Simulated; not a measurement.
## Run report: SnPt3, single-point calculation

- system: SnPt3 (4 atoms in the cell)
- method: DFT, PBE, plane waves, PAW, no spin polarisation

The structure was made by swapping elements on the sites of another compound; it need not be a known phase. Figures and captions count atoms from 1; the log counts them from 0 in places.

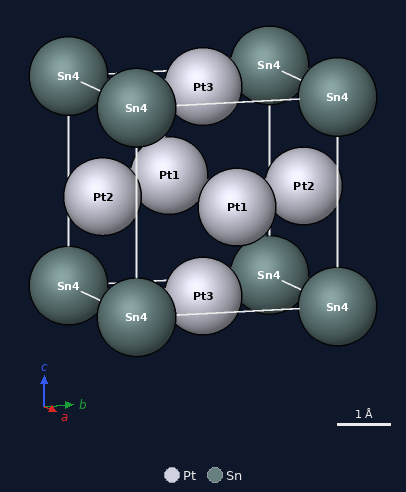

**Figure 1.** The input geometry (spheres-only view of the cell of the calculation, seen slightly off an axis; atoms are numbered from 1 in the order of the input).

Input
```yaml
crystal:
  lattice:
    - [4.0606117165, 0.0, 0.0]
    - [0.0, 4.0606117165, 0.0]
    - [0.0, 0.0, 4.0606117165]
  atoms:
    - { symbol: Pt, position: [0.0, 0.5, 0.5] }
    - { symbol: Pt, position: [0.5, 0.0, 0.5] }
    - { symbol: Pt, position: [0.5, 0.5, 0.0] }
    - { symbol: Sn, position: [0.0, 0.0, 0.0] }
basis:
  ecutwfc: 420
kpoints:
  mp_grid: { grid: [10, 10, 10] }
hamiltonian:
  xc: pbe
scf:
  occupations: { method: gaussian, width: 0.1 }
  n_extra_bands: 2
output:
  forces: true
  eigenvalues: true
  stress: true
```

Run as:
```bash
dft run input.yaml --threads 1 --pin off --max-ram 2560MiB --backend cpu --events-out ev --progress --plain --runs-dir out
```

Log
```
scf.n_extra_bands = 2 over 34 filled bands (N_el = 68.0): the run solves 36 bands
Engine: dft, aarch64-unknown-linux-gnu
Pseudopotentials: kind: paw
Pseudopotential: Pt, paw, valence charge 18, recommended cutoff 420 eV (normal), Pt.paw
Pseudopotential: Sn, paw, valence charge 14, recommended cutoff 420 eV (normal), Sn.paw
Functional definition: PBE
  parameter kappa = 0.804
  parameter beta = 0.06672455060314922
  exchange = pbe_x(kappa = kappa, mu = beta*pi^2/3)
  correlation = pbe_c(beta = beta)
Crystal: 4 atoms, lattice volume = 66.954 Å³
Basis set: ecut = 420 eV, 1357 PW (Γ), exchange–correlation on 60×60×60 points (8 copies of the dense FFT grid, shifted against one another)
Bands: 36, of which v1, the nominal top of the filled ones, is band 34 counted from 1 (33 counted from 0)
Symmetry: 48 space group operations
Space group: Pm-3m (ITA 221), of the structure as read, at distance tolerance 4.1e-5 Å
k-points: 56 of 1000
Non-local potential: Pt, projectors of the file, l = 0: 3, l = 1: 2, l = 2: 2, l = 3: 1
Non-local potential: Sn, projectors of the file, l = 0: 2, l = 1: 2, l = 2: 2, l = 3: 2
PAW form: soft (Blöchl's): semilocal exchange-correlation on the pseudo side does not see the compensation charge
PAW one-centre angular grid: Pt, 590 points (default); XC on 64 Gauss nodes
PAW one-centre angular grid: Sn, 590 points (default); XC on 64 Gauss nodes
Initial density: superposition of atomic densities (neutral atoms: chi_scale 0, normalization atom), corrected by the library's trained network
Initial wavefunctions: pseudopotential atomic-orbital guess
Functional: x = pbe(κ = 0.804, μ = 0.2195149727645171), c = pbe(β = 0.06672455060314922)
SCF iter   1: F=—  HF=-43594.736204 eV  |F-HF|=—  |Δ(HF+E_count)|=         —  Δρ=3.67e-3  dr2=9.22e-3  ethr=1.77e-3  ⟨swp⟩=5.6  Hψ=7241  notcnv=0
preconditioner: auto → Kerker (q_TF=auto, 2.735 Å⁻¹)  [metal: Δε(μ)=0.124 eV  Ē_g=9.154 eV  σ=0.100 eV  W_gap=0.47  n_scr=26 (ndim 8)  ℏωp=30.1 eV  f_vac=0.000  D(μ)=1.17/eV (n_scr^D=6)]
SCF iter   2: F=—  HF=-43594.736487 eV  |F-HF|=—  |Δ(HF+E_count)|=   2.84e-4  Δρ=1.89e-3  dr2=2.56e-3  ethr=1.36e-5  ⟨swp⟩=1.9  Hψ=3140  notcnv=0
SCF iter   3: F=—  HF=-43594.736492 eV  |F-HF|=—  |Δ(HF+E_count)|=   4.15e-6  Δρ=4.61e-4  dr2=2.84e-4  ethr=3.77e-6  ⟨swp⟩=2.0  Hψ=2813  notcnv=0
SCF iter   4: F=—  HF=-43594.736427 eV  |F-HF|=—  |Δ(HF+E_count)|=   6.43e-5  Δρ=1.11e-4  dr2=1.25e-5  ethr=4.18e-7  ⟨swp⟩=2.0  Hψ=2906  notcnv=0
SCF iter   5: F=—  HF=-43594.736406 eV  |F-HF|=—  |Δ(HF+E_count)|=   2.08e-5  Δρ=3.65e-5  dr2=1.16e-6  ethr=1.84e-8  ⟨swp⟩=2.0  Hψ=3113  notcnv=0
SCF iter   6: F=-43594.736406 eV  HF=-43594.736406 eV  |F-HF|=2.00e-8  |Δ(HF+E_count)|=   3.56e-7  Δρ=1.01e-5  dr2=7.04e-8  ethr=1.47e-10  ⟨swp⟩=3.8  Hψ=8464  notcnv=0
SCF 1 converged in 6 iterations: F = -43594.736406 eV  dr2 = 7.04e-8
  greatest PAW one-centre occupation: 1.000 electrons in one spin orbital (limit 2), on the Pt atom at site 1 (counted from 0), in its partial waves of l = 0
```

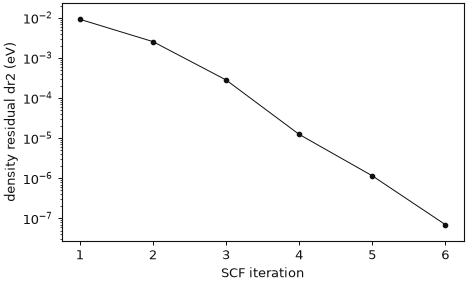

**Figure 2.** Convergence of the self-consistent field: density residual dr2 against the SCF iteration. The residual falls at every step.

```
SCF converged after 6 iterations
Free energy (F): -43594.736406 eV
Harris-Foulkes:  -43594.736406 eV  (|F-HF|=2.00e-8)
Internal energy: -43594.730606 eV  (E = F + TS)
E sigma→0 (E₀):  -43594.733506 eV
Entropy (-TS):   -0.005800 eV (-1.450 meV/atom)
Fermi energy:    20.476548 eV
--- Per-component energies (eV) ---
  E_band       = -489.574019
  E_kinetic    = 2104.063436
  E_local      = -5372.912356  (includes V_loc(G=0)·N_el)
  E_nonlocal   = 569.498030
  E_hartree    = 2221.885160
  E_xc         = -1167.777699
  E_vxc        = -1004.917253  (∫ρ·V_xc dr)
  E_paw        = -32503.967014  (= ΣΔE_a)
  E_vpaw       = -1229.082863  (= ΣTr[D̂ρ^β])
  E_aug_tail   = 0.000620  (compensation charges beyond the density's cutoff)
  E_ewald      = -9445.520783
  E_smearing   = -0.005800  (= −TS)
  E_closure    = 0.000000  (closes the sum)
  Σ components = -43594.736406   (vs F -43594.736406, Δ=0.00e0)
--- Forces (eV/Å), atoms counted from 1 ---
  atom   1  Pt     0.00000000    -0.00000000    -0.00000000
  atom   2  Pt     0.00000000    -0.00000000    -0.00000000
  atom   3  Pt     0.00000000    -0.00000000    -0.00000000
  atom   4  Sn    -0.00000000     0.00000000     0.00000000
  max |Σ_I F_I| component: 2.02e-28 eV/Å
--- Stress (GPa, compression-positive) ---
       -0.003942       0.000000      -0.000000
       -0.000000      -0.003942       0.000000
        0.000000       0.000000      -0.003942
  P = ⅓ Tr σ = -0.0039 GPa (-0.039 kbar)
--- Band table (eV; the first three rows and the last of 56) ---
  k-point 0: bands = ["-77.8030", "-77.7831", "-77.7831", "-32.1537", "-32.1537", "-32.1537", "-32.0416", "-32.0416", "-32.0416", "-31.9248", "-31.9248", "-31.9248", "-1.4289", "-1.4289", "-1.4156", "-1.4156", "-1.4156", "8.9428", "13.7698", "15.0850", "15.0850", "15.1836", "15.1836", "15.1836", "18.0182", "18.0182", "18.0182", "19.3080", "19.3080", "19.3875", "19.3875", "19.3875", "20.0892", "20.6013", "20.6013", "20.6013"]
  k-point 1: bands = ["-77.8026", "-77.7835", "-77.7831", "-32.1507", "-32.1507", "-32.1489", "-32.0424", "-32.0424", "-32.0418", "-31.9302", "-31.9271", "-31.9271", "-1.4277", "-1.4255", "-1.4153", "-1.4145", "-1.4145", "9.0509", "13.8372", "14.9981", "15.1785", "15.2104", "15.2142", "15.2142", "17.7863", "17.7863", "17.9690", "18.7765", "19.3031", "19.3603", "19.4224", "19.4224", "19.9893", "20.6016", "20.8094", "20.8094"]
  k-point 2: bands = ["-77.8014", "-77.7848", "-77.7831", "-32.1423", "-32.1423", "-32.1349", "-32.0449", "-32.0449", "-32.0423", "-31.9455", "-31.9331", "-31.9331", "-1.4246", "-1.4167", "-1.4148", "-1.4116", "-1.4116", "9.3692", "13.9741", "14.7296", "15.2849", "15.2930", "15.2930", "15.4499", "17.4027", "17.4027", "17.8366", "17.9777", "19.0964", "19.2015", "19.2015", "19.2680", "19.7169", "20.6024", "21.5105", "21.5105"]
  k-point 55: bands = ["-77.7897", "-77.7897", "-77.7897", "-32.1904", "-32.1524", "-32.1524", "-32.1524", "-31.9654", "-31.9654", "-31.9654", "-31.9151", "-31.9151", "-1.4293", "-1.4293", "-1.4293", "-1.3790", "-1.3790", "11.2579", "14.4864", "14.4864", "14.4864", "16.7722", "16.7722", "16.7722", "17.2196", "17.2196", "17.2196", "18.0219", "18.0219", "18.0219", "18.5177", "18.5177", "19.9189", "20.1775", "20.1775", "20.1775"]
```

Key numbers

| quantity | value |
| --- | --- |
| outcome | converged |
| space group (tolerance 0.01 Å) | Pm-3m (221) |
| electrons treated | 68 |
| free energy | −43594.7364 eV |
| Fermi energy | 20.477 eV |
| gap on the k-point mesh | none (metallic) |
| pressure | 0.00 GPa |
| largest force (length of the vector) | under 0.001 eV/Å |
| hardware | 1 thread of Arm Neoverse V2, 112 GiB of memory available, shared host |
| wall time | 7.6 s |
| peak memory | 0.38 GiB |

Settings chosen away from the usual ones: scf.n_extra_bands set to 2. Spin–orbit coupling is left out, which matters for Pt.
